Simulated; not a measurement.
# B2H2 (triplet): correlated methods under varied settings at distance B1–H3 = 0.934 Å

What do other methods and options give for B2H2 (triplet) at this geometry, and how long do they take?

Program: an electronic-structure code, Gaussian basis. Level of theory: the settings change from run to run. These are calculated values, not measurements.

20 further runs of the same task are left out: 2 for a mislabelled method, 12 that didn't finish, 6 set aside as unsound or not needed.

**1. The geometry**

The geometry derives from a PBE0/def2-TZVP stationary point (not a proven minimum). One bond is set to the value named and the two fragments are kept rigid.

4 atoms, charge 0, spin multiplicity 3.

Atoms are counted from 1 here; the program's logs count them from 0.

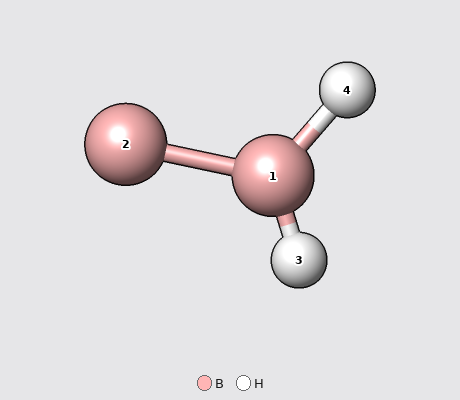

The geometry (boron pink, hydrogen white); atoms are numbered from 1 in the order of the file.

**2. CCSD(T) on UHF/6-31G**

in.yaml reads:

```yaml
crystal:
  periodic: [false, false, false]
  atoms:
    - {symbol: B, position_ang: [0.000000, 0.009814, 0.681045]}
    - {symbol: B, position_ang: [0.000000, 0.009814, -0.904037]}
    - {symbol: H, position_ang: [0.000000, 0.827528, 1.132375]}
    - {symbol: H, position_ang: [0.000000, -1.038054, 1.259407]}
basis:
  gaussian: {orbitals: 6-31G}
magnetization: {spin_polarized: true, initial_magnetization: 2}
hamiltonian: {pseudopotentials: {relativity: scalar}}
correlation: {method: ccsd_t, electrons: outside_noble_gas}
```

Run with:

```bash
$ dft run in.yaml --threads 1 --pin off --events-out ev --progress --plain --max-ram 2393MiB
```

What it wrote:

```text
Functional definition: HF
  name "HF"
  cite "Fock, Z. Phys. 61, 126 (1930) doi:10.1007/BF01340294"
  parent pbe
  exchange = exact_x
  correlation = 0
316 factors; integrals over basis functions are off by at most 2.6e-4 eV
mean field evaluation 1: about -1367.8864 eV, gradient 1.1e1 eV
mean field evaluation 2: about -1367.8885 eV, gradient 1.1e1 eV
mean field evaluation 4: about -1369.4292 eV, gradient 2.2e0 eV
mean field evaluation 8: about -1369.7158 eV, gradient 6.8e-2 eV
mean field evaluation 16: about -1369.4283 eV, gradient 2.2e0 eV
mean field evaluation 32: about -1368.2182 eV, gradient 7.2e-2 eV
mean field evaluation 64: about -1368.7506 eV, gradient 5.1e0 eV
mean field evaluation 96: about -1368.2184 eV, gradient 4.4e-4 eV
mean field -1369.71573110 eV, -50.3361246913 hartree, gradient 2.9e-6 eV, S^2 2.002218; 4 other end points of the search recorded, 0 dependent functions left out
determinant -1369.71573110 eV, -50.3361246913 hartree, with singles and doubles -1372.31817907 eV, -50.4317628901 hartree
determinant -1368.21835144 eV, -50.2810970039 hartree, with singles and doubles -1370.46784898 eV, -50.3637645136 hartree
determinant -1366.73460127 eV, -50.2265701909 hartree, with singles and doubles -1369.29994504 eV, -50.3208448354 hartree
2 core orbitals not correlated: weight in the atoms' cores, before any rotation towards them, 1.000 or more for the frozen orbitals, at most 0.000 for the correlated occupied ones
reference -1369.71573110 eV, -50.3361246913 hartree; 5, 3 occupied and 15, 17 virtual orbitals, 316 factors
second order -1.93790231 eV of doubles, -0.00000000 eV of singles
cycle   1  -2.60250221 eV  change   -5.4e-5 eV  update   5.9e-4
cycle   2  -2.60244264 eV  change    6.0e-5 eV  update   3.5e-4
cycle   3  -2.60239246 eV  change    5.0e-5 eV  update   9.4e-5
cycle   4  -2.60235053 eV  change    4.2e-5 eV  update   4.0e-5
cycle   5  -2.60238882 eV  change   -3.8e-5 eV  update   1.6e-5
cycle   6  -2.60241196 eV  change   -2.3e-5 eV  update   6.1e-6
cycle   7  -2.60241724 eV  change   -5.3e-6 eV  update   2.9e-6
perturbative correction -0.06491567 eV, -0.0023856070 hartree
Total energy: -1372.38306402 eV, -50.4341473680 hartree
Relativity: scalar
```

It took 0.42 s on 1 thread of Intel Xeon 6975P-C, shared host.

From the report: ⟨S²⟩ of the determinant 2.002 (pure triplet: 2.00); correlation -2.6673 eV; T1 0.030; largest double amplitude 0.07.

**3. MRCISD+Q(4,3)/6-31G**

in.yaml reads:

```yaml
crystal:
  periodic: [false, false, false]
  atoms:
    - {symbol: B, position_ang: [0.000000, 0.009814, 0.681045]}
    - {symbol: B, position_ang: [0.000000, 0.009814, -0.904037]}
    - {symbol: H, position_ang: [0.000000, 0.827528, 1.132375]}
    - {symbol: H, position_ang: [0.000000, -1.038054, 1.259407]}
basis:
  gaussian: {orbitals: 6-31G, fitting: {mean_field: def2-universal-jkfit}}
magnetization: {spin_polarized: false, initial_magnetization: 2}
correlation: {method: fic_mrcisd_q, electrons: all, active_space: {window: {electrons: 4, orbitals: 3}, states: [{multiplicity: 3, weights: [1, 0.5, 1]}]}}
accuracy: high
```

Same command.

What it wrote:

```text
Functional definition: HF
  name "HF"
  cite "Fock, Z. Phys. 61, 126 (1930) doi:10.1007/BF01340294"
  parent pbe
  exchange = exact_x
  correlation = 0
186 factors; integrals over basis functions are off by at most 4.8e-2 eV
mean field evaluation 1: about -1367.6032 eV, gradient 1.3e1 eV
mean field evaluation 2: about -1368.8229 eV, gradient 5.6e0 eV
mean field evaluation 4: about -1369.2806 eV, gradient 1.3e0 eV
mean field evaluation 8: about -1369.3457 eV, gradient 1.7e-8 eV
mean field -1369.34566761 eV, -50.3225251088 hartree, gradient 1.7e-8 eV, S^2 2.000000; 2 other end points of the search recorded, 0 dependent functions left out
reference -1369.34566761 eV, -50.3225251088 hartree; 7, 5 occupied and 15, 17 virtual orbitals, 186 factors
state -1369.08360695 eV, -50.3128945574 hartree
state -1363.07611867 eV, -50.0921234350 hartree
state -1362.31003170 eV, -50.0639702582 hartree
contracted CI cycle   1: correlation 0.00000000 eV, 0.0000000000 hartree, residual 1.26e1 eV
contracted CI cycle   2: correlation -2.66426395 eV, -0.0979098944 hartree, residual 2.42e0 eV
contracted CI cycle   3: correlation -2.80057450 eV, -0.1029192146 hartree, residual 7.14e-1 eV
contracted CI cycle   4: correlation -2.81414504 eV, -0.1034179229 hartree, residual 2.56e-1 eV
contracted CI cycle   5: correlation -2.81579384 eV, -0.1034785151 hartree, residual 1.00e-1 eV
contracted CI cycle   6: correlation -2.81606327 eV, -0.1034884164 hartree, residual 3.52e-2 eV
contracted CI cycle   7: correlation -2.81609147 eV, -0.1034894528 hartree, residual 1.19e-2 eV
contracted CI cycle   8: correlation -2.81609451 eV, -0.1034895643 hartree, residual 3.93e-3 eV
contracted CI cycle   9: correlation -2.81609483 eV, -0.1034895761 hartree, residual 1.28e-3 eV
contracted CI cycle  10: correlation -2.81609487 eV, -0.1034895776 hartree, residual 4.88e-4 eV
contracted CI cycle  11: correlation -2.81609487 eV, -0.1034895778 hartree, residual 1.96e-4 eV
contracted CI cycle  12: correlation -2.81609487 eV, -0.1034895778 hartree, residual 7.08e-5 eV
contracted CI cycle  13: correlation -2.81609487 eV, -0.1034895778 hartree, residual 3.05e-5 eV
contracted CI cycle  14: correlation -2.81609487 eV, -0.1034895778 hartree, residual 1.28e-5 eV
contracted CI cycle  15: correlation -2.81609487 eV, -0.1034895778 hartree, residual 5.14e-6 eV
state -1369.08360695 eV, -50.3128945574 hartree; corrected -1372.10882675 eV, -50.4240693341 hartree
contracted CI cycle   1: correlation 0.00000000 eV, 0.0000000000 hartree, residual 1.26e1 eV
contracted CI cycle   2: correlation -3.15097172 eV, -0.1157960750 hartree, residual 2.77e0 eV
contracted CI cycle   3: correlation -3.43688945 eV, -0.1263033577 hartree, residual 1.32e0 eV
contracted CI cycle   4: correlation -3.49027672 eV, -0.1282653035 hartree, residual 5.31e-1 eV
contracted CI cycle   5: correlation -3.49891396 eV, -0.1285827163 hartree, residual 2.34e-1 eV
contracted CI cycle   6: correlation -3.50127467 eV, -0.1286694710 hartree, residual 1.51e-1 eV
contracted CI cycle   7: correlation -3.50366065 eV, -0.1287571540 hartree, residual 2.27e-1 eV
contracted CI cycle   8: correlation -3.49132211 eV, -0.1283037211 hartree, residual 8.87e-1 eV
contracted CI cycle   9: correlation -3.50060946 eV, -0.1286450247 hartree, residual 1.56e-1 eV
contracted CI cycle  10: correlation -3.50145259 eV, -0.1286760095 hartree, residual 7.18e-2 eV
contracted CI cycle  11: correlation -3.50162463 eV, -0.1286823317 hartree, residual 3.21e-2 eV
contracted CI cycle  12: correlation -3.50166284 eV, -0.1286837359 hartree, residual 1.82e-2 eV
contracted CI cycle  13: correlation -3.50167796 eV, -0.1286842914 hartree, residual 1.14e-2 eV
contracted CI cycle  14: correlation -3.50168488 eV, -0.1286845457 hartree, residual 1.05e-2 eV
contracted CI cycle  15: correlation -3.50166261 eV, -0.1286837273 hartree, residual 3.45e-2 eV
contracted CI cycle  16: correlation -3.50167627 eV, -0.1286842295 hartree, residual 5.93e-3 eV
contracted CI cycle  17: correlation -3.50167715 eV, -0.1286842617 hartree, residual 2.15e-3 eV
contracted CI cycle  18: correlation -3.50167727 eV, -0.1286842660 hartree, residual 7.81e-4 eV
contracted CI cycle  19: correlation -3.50167728 eV, -0.1286842667 hartree, residual 3.32e-4 eV
contracted CI cycle  20: correlation -3.50167729 eV, -0.1286842669 hartree, residual 3.87e-4 eV
contracted CI cycle  21: correlation -3.50167726 eV, -0.1286842659 hartree, residual 1.24e-3 eV
contracted CI cycle  22: correlation -3.50167728 eV, -0.1286842666 hartree, residual 2.71e-4 eV
contracted CI cycle  23: correlation -3.50167728 eV, -0.1286842666 hartree, residual 1.61e-4 eV
contracted CI cycle  24: correlation -3.50167728 eV, -0.1286842667 hartree, residual 8.55e-5 eV
contracted CI cycle  25: correlation -3.50167728 eV, -0.1286842667 hartree, residual 3.86e-5 eV
contracted CI cycle  26: correlation -3.50167728 eV, -0.1286842667 hartree, residual 1.82e-5 eV
contracted CI cycle  27: correlation -3.50167728 eV, -0.1286842667 hartree, residual 2.11e-5 eV
contracted CI cycle  28: correlation -3.50167728 eV, -0.1286842667 hartree, residual 5.95e-5 eV
contracted CI cycle  29: correlation -3.50167728 eV, -0.1286842667 hartree, residual 1.11e-5 eV
contracted CI cycle  30: correlation -3.50167728 eV, -0.1286842667 hartree, residual 4.92e-6 eV
contracted CI cycle  31: correlation -3.50167728 eV, -0.1286842667 hartree, residual 2.25e-6 eV
contracted CI cycle  32: correlation -3.50167728 eV, -0.1286842667 hartree, residual 1.06e-6 eV
contracted CI cycle  33: correlation -3.50167728 eV, -0.1286842667 hartree, residual 7.10e-7 eV
contracted CI cycle  34: correlation -3.50167728 eV, -0.1286842667 hartree, residual 5.67e-6 eV
contracted CI cycle  35: correlation -3.50167728 eV, -0.1286842667 hartree, residual 6.93e-7 eV
contracted CI cycle  36: correlation -3.50167728 eV, -0.1286842667 hartree, residual 3.25e-7 eV
contracted CI cycle  37: correlation -3.50167728 eV, -0.1286842667 hartree, residual 2.07e-7 eV
contracted CI cycle  38: correlation -3.50167728 eV, -0.1286842667 hartree, residual 1.26e-7 eV
state -1363.07611867 eV, -50.0921234350 hartree; corrected -1367.21245408 eV, -50.2441309576 hartree
contracted CI cycle   1: correlation 0.00000000 eV, 0.0000000000 hartree, residual 1.26e1 eV
contracted CI cycle   2: correlation -3.25993853 eV, -0.1198005312 hartree, residual 3.15e0 eV
contracted CI cycle   3: correlation -3.64353342 eV, -0.1338973834 hartree, residual 1.73e0 eV
contracted CI cycle   4: correlation -3.76642585 eV, -0.1384135969 hartree, residual 9.48e-1 eV
contracted CI cycle   5: correlation -3.79455525 eV, -0.1394473333 hartree, residual 3.92e-1 eV
contracted CI cycle   6: correlation -3.79955526 eV, -0.1396310804 hartree, residual 1.78e-1 eV
contracted CI cycle   7: correlation -3.80072766 eV, -0.1396741654 hartree, residual 8.94e-2 eV
contracted CI cycle   8: correlation -3.80100025 eV, -0.1396841827 hartree, residual 4.56e-2 eV
contracted CI cycle   9: correlation -3.80110712 eV, -0.1396881100 hartree, residual 3.97e-2 eV
contracted CI cycle  10: correlation -3.80130816 eV, -0.1396954981 hartree, residual 8.90e-2 eV
contracted CI cycle  11: correlation -3.80061703 eV, -0.1396700996 hartree, residual 1.21e-1 eV
contracted CI cycle  12: correlation -3.80086781 eV, -0.1396793157 hartree, residual 3.29e-2 eV
contracted CI cycle  13: correlation -3.80089695 eV, -0.1396803867 hartree, residual 1.41e-2 eV
contracted CI cycle  14: correlation -3.80090306 eV, -0.1396806111 hartree, residual 6.79e-3 eV
contracted CI cycle  15: correlation -3.80090438 eV, -0.1396806597 hartree, residual 2.96e-3 eV
contracted CI cycle  16: correlation -3.80090465 eV, -0.1396806697 hartree, residual 1.52e-3 eV
contracted CI cycle  17: correlation -3.80090473 eV, -0.1396806726 hartree, residual 9.54e-4 eV
contracted CI cycle  18: correlation -3.80090476 eV, -0.1396806738 hartree, residual 5.64e-4 eV
contracted CI cycle  19: correlation -3.80090477 eV, -0.1396806741 hartree, residual 2.57e-4 eV
contracted CI cycle  20: correlation -3.80090478 eV, -0.1396806742 hartree, residual 1.07e-4 eV
contracted CI cycle  21: correlation -3.80090478 eV, -0.1396806742 hartree, residual 6.27e-5 eV
contracted CI cycle  22: correlation -3.80090478 eV, -0.1396806742 hartree, residual 8.99e-5 eV
contracted CI cycle  23: correlation -3.80090477 eV, -0.1396806738 hartree, residual 2.31e-3 eV
contracted CI cycle  24: correlation -3.80090478 eV, -0.1396806742 hartree, residual 7.68e-5 eV
contracted CI cycle  25: correlation -3.80090478 eV, -0.1396806742 hartree, residual 2.99e-5 eV
contracted CI cycle  26: correlation -3.80090478 eV, -0.1396806742 hartree, residual 1.38e-5 eV
contracted CI cycle  27: correlation -3.80090478 eV, -0.1396806742 hartree, residual 7.80e-6 eV
contracted CI cycle  28: correlation -3.80090478 eV, -0.1396806742 hartree, residual 4.03e-6 eV
contracted CI cycle  29: correlation -3.80090478 eV, -0.1396806742 hartree, residual 1.70e-6 eV
contracted CI cycle  30: correlation -3.80090478 eV, -0.1396806742 hartree, residual 7.42e-7 eV
contracted CI cycle  31: correlation -3.80090478 eV, -0.1396806742 hartree, residual 2.91e-7 eV
contracted CI cycle  32: correlation -3.80090478 eV, -0.1396806742 hartree, residual 1.43e-7 eV
state -1362.31003170 eV, -50.0639702582 hartree; corrected -1367.84553951 eV, -50.2673964181 hartree
Total energy: -1369.42423732 eV, -50.3254124924 hartree
```

It took 0.54 s on 1 thread of Intel Xeon 6975P-C, shared host.

From the report: 4 determinants; active occupations (of the averaged states) 1.40, 1.40, 1.20.

**4. BCCD on UHF/def2-SVP**

in.yaml reads:

```yaml
crystal:
  periodic: [false, false, false]
  atoms:
    - {symbol: B, position_ang: [0.000000, 0.009814, 0.681045]}
    - {symbol: B, position_ang: [0.000000, 0.009814, -0.904037]}
    - {symbol: H, position_ang: [0.000000, 0.827528, 1.132375]}
    - {symbol: H, position_ang: [0.000000, -1.038054, 1.259407]}
basis:
  gaussian: {orbitals: def2-SVP}
magnetization: {spin_polarized: true, initial_magnetization: 2}
correlation: {method: bccd, electrons: outside_noble_gas, diis_vectors: 1}
scf: {lower_state_search: off}
```

Same command.

What it wrote:

```text
Functional definition: HF
  name "HF"
  cite "Fock, Z. Phys. 61, 126 (1930) doi:10.1007/BF01340294"
  parent pbe
  exchange = exact_x
  correlation = 0
these checks for a lower state are left out or cut short: stability, starts, cluster_reference, orbital_swaps, neighbouring_geometries, increment
390 factors; integrals over basis functions are off by at most 1.2e-3 eV
mean field evaluation 1: about -1366.5176 eV, gradient 1.2e1 eV
mean field evaluation 2: about -1366.5201 eV, gradient 1.2e1 eV
mean field evaluation 4: about -1368.2720 eV, gradient 2.2e0 eV
mean field evaluation 8: about -1368.5639 eV, gradient 1.4e-1 eV
mean field -1368.56422096 eV, -50.2938074740 hartree, gradient 2.2e-6 eV, S^2 2.003597; 0 other end points of the search recorded, 0 dependent functions left out
2 core orbitals not correlated: weight in the atoms' cores, before any rotation towards them, 1.000 or more for the frozen orbitals, at most 0.000 for the correlated occupied ones
reference -1368.56422096 eV, -50.2938074740 hartree; 5, 3 occupied and 31, 33 virtual orbitals, 390 factors
second order -3.27355591 eV of doubles, -0.00000000 eV of singles
cycle   1  -3.85704377 eV  change   -5.8e-1 eV  update   6.1e-2
cycle   2  -4.08011161 eV  change   -2.2e-1 eV  update   3.1e-2
cycle   3  -4.11796896 eV  change   -3.8e-2 eV  update   1.8e-2
cycle   4  -4.12224222 eV  change   -4.3e-3 eV  update   9.9e-3
cycle   5  -4.11389076 eV  change    8.4e-3 eV  update   4.1e-3
cycle   6  -4.11108423 eV  change    2.8e-3 eV  update   1.7e-3
cycle   7  -4.10928392 eV  change    1.8e-3 eV  update   8.0e-4
cycle   8  -4.10902918 eV  change    2.5e-4 eV  update   4.2e-4
cycle   9  -4.10881584 eV  change    2.1e-4 eV  update   1.9e-4
cycle  10  -4.10880411 eV  change    1.2e-5 eV  update   1.1e-4
cycle  11  -4.10875649 eV  change    4.8e-5 eV  update   5.8e-5
cycle  12  -4.10875478 eV  change    1.7e-6 eV  update   3.4e-5
cycle  13  -4.10874509 eV  change    9.7e-6 eV  update   1.6e-5
cycle  14  -4.10874770 eV  change   -2.6e-6 eV  update   1.0e-5
cycle  15  -4.10874613 eV  change    1.6e-6 eV  update   6.6e-6
Total energy: -1372.67296708 eV, -50.4448011091 hartree
Checks for a lower state left out: stability, starts, cluster_reference, orbital_swaps, neighbouring_geometries, increment
```

Wall time 0.48 s (1 thread of Intel Xeon 6975P-C, shared host).

From the report: ⟨S²⟩ of the determinant 2.004 (pure triplet: 2.00); correlation -4.1087 eV; largest double amplitude 0.06.

**5. CCSD on UHF/6-31G**

in.yaml: that of step 4 with these lines changed.

```diff
@@ -8,5 +8,6 @@
 basis:
-  gaussian: {orbitals: def2-SVP}
+  gaussian: {orbitals: 6-31G}
 magnetization: {spin_polarized: true, initial_magnetization: 2}
-correlation: {method: bccd, electrons: outside_noble_gas, diis_vectors: 1}
+correlation: {method: ccsd, electrons: valence}
 scf: {lower_state_search: off}
+output: {forces: true}
```

Launched as before.

What it wrote:

```text
Functional definition: HF
  name "HF"
  cite "Fock, Z. Phys. 61, 126 (1930) doi:10.1007/BF01340294"
  parent pbe
  exchange = exact_x
  correlation = 0
these checks for a lower state are left out or cut short: starts, cluster_reference, orbital_swaps, neighbouring_geometries, increment
316 factors; integrals over basis functions are off by at most 2.6e-4 eV
mean field evaluation 1: about -1367.5309 eV, gradient 1.1e1 eV
mean field evaluation 2: about -1367.5330 eV, gradient 1.1e1 eV
mean field evaluation 4: about -1369.0748 eV, gradient 2.2e0 eV
mean field evaluation 8: about -1369.3617 eV, gradient 6.8e-2 eV
mean field -1369.36168789 eV, -50.3231138432 hartree, gradient 2.9e-6 eV, S^2 2.002214; 0 other end points of the search recorded, 0 dependent functions left out
2 core orbitals not correlated: weight in the atoms' cores, before any rotation towards them, 1.000 or more for the frozen orbitals, at most 0.000 for the correlated occupied ones
reference -1369.36168789 eV, -50.3231138432 hartree; 5, 3 occupied and 15, 17 virtual orbitals, 316 factors
second order -1.93747457 eV of doubles, -0.00000000 eV of singles
cycle   1  -2.34147118 eV  change   -4.0e-1 eV  update   5.9e-2
cycle   2  -2.55094399 eV  change   -2.1e-1 eV  update   3.2e-2
cycle   3  -2.59404099 eV  change   -4.3e-2 eV  update   1.6e-2
cycle   4  -2.59986902 eV  change   -5.8e-3 eV  update   6.1e-3
cycle   5  -2.60177673 eV  change   -1.9e-3 eV  update   2.1e-3
cycle   6  -2.60151785 eV  change    2.6e-4 eV  update   5.9e-4
cycle   7  -2.60170313 eV  change   -1.9e-4 eV  update   2.0e-4
cycle   8  -2.60174629 eV  change   -4.3e-5 eV  update   6.8e-5
cycle   9  -2.60173155 eV  change    1.5e-5 eV  update   2.6e-5
cycle  10  -2.60174525 eV  change   -1.4e-5 eV  update   9.8e-6
cycle  11  -2.60174757 eV  change   -2.3e-6 eV  update   4.4e-6
cycle  12  -2.60174730 eV  change    2.6e-7 eV  update   2.4e-6
cycle  13  -2.60174539 eV  change    1.9e-6 eV  update   1.3e-6
cycle  14  -2.60174586 eV  change   -4.8e-7 eV  update   5.9e-7
the calculation of the forces begins
mean field evaluation 16: about -1369.3617 eV, gradient 2.9e-6 eV
Total energy: -1371.96343375 eV, -50.4187262401 hartree
Atom 0 at     0.000000     0.009814     0.681045 Å, force    -0.000000   -11.243848    -5.703396 eV/Å
Atom 1 at     0.000000     0.009814    -0.904037 Å, force     0.000000    -0.143135    -0.915289 eV/Å
Atom 2 at     0.000000     0.827528     1.132375 Å, force     0.000000    11.607110     6.579027 eV/Å
Atom 3 at     0.000000    -1.038054     1.259407 Å, force    -0.000000    -0.220127     0.039658 eV/Å
Dipole moment:    -0.000000     0.039245    -0.135802 e Å
Checks for a lower state left out: starts, cluster_reference, orbital_swaps, neighbouring_geometries, increment
```

It took 0.3 s on 1 thread of Intel Xeon 6975P-C, shared host.

From the report: ⟨S²⟩ of the determinant 2.002 (pure triplet: 2.00); correlation -2.6017 eV; T1 0.030; largest double amplitude 0.07.

**6. MP2 on ROHF/6-31G**

in.yaml reads:

```yaml
crystal:
  periodic: [false, false, false]
  atoms:
    - {symbol: B, position_ang: [0.000000, 0.009814, 0.681045]}
    - {symbol: B, position_ang: [0.000000, 0.009814, -0.904037]}
    - {symbol: H, position_ang: [0.000000, 0.827528, 1.132375]}
    - {symbol: H, position_ang: [0.000000, -1.038054, 1.259407]}
basis:
  gaussian: {orbitals: 6-31G, point_charges: [{charge: 1.00, position_ang: [3.801, 0.882, 0.791]}]}
magnetization: {spin_polarized: false, initial_magnetization: 2}
correlation: {method: mp2, electrons: outside_noble_gas}
output: {forces: true}
```

Same command.

What it wrote:

```text
Functional definition: HF
  name "HF"
  cite "Fock, Z. Phys. 61, 126 (1930) doi:10.1007/BF01340294"
  parent pbe
  exchange = exact_x
  correlation = 0
316 factors; integrals over basis functions are off by at most 2.6e-4 eV
mean field evaluation 1: about -1367.6384 eV, gradient 1.3e1 eV
mean field evaluation 2: about -1367.6398 eV, gradient 1.3e1 eV
mean field evaluation 4: about -1369.1807 eV, gradient 2.3e0 eV
mean field evaluation 8: about -1369.3900 eV, gradient 1.5e-1 eV
mean field -1369.39027522 eV, -50.3241644084 hartree, gradient 2.7e-6 eV, S^2 2.000000; 0 other end points of the search recorded, 0 dependent functions left out
mean field evaluation 16: about -1369.1460 eV, gradient 2.1e0 eV
2 core orbitals not correlated: weight in the atoms' cores, before any rotation towards them, 1.000 or more for the frozen orbitals, at most 0.000 for the correlated occupied ones
reference -1369.39027522 eV, -50.3241644084 hartree; 5, 3 occupied and 15, 17 virtual orbitals, 316 factors
second order -1.95454979 eV of doubles, -0.01026902 eV of singles
the calculation of the forces begins
Total energy: -1371.35509402 eV, -50.3963701675 hartree
Atom 0 at     0.000000     0.009814     0.681045 Å, force    -0.045045   -11.297112    -5.851505 eV/Å
Atom 1 at     0.000000     0.009814    -0.904037 Å, force    -0.000348    -0.167348    -0.718899 eV/Å
Atom 2 at     0.000000     0.827528     1.132375 Å, force     0.041713    11.533971     6.593657 eV/Å
Atom 3 at     0.000000    -1.038054     1.259407 Å, force     0.065275    -0.046356    -0.036502 eV/Å
Dipole moment:    -0.113765     0.002984    -0.206655 e Å
```

It took 0.18 s on 1 thread of Intel Xeon 6975P-C, shared host.

(Continued in part 2 of 2.)
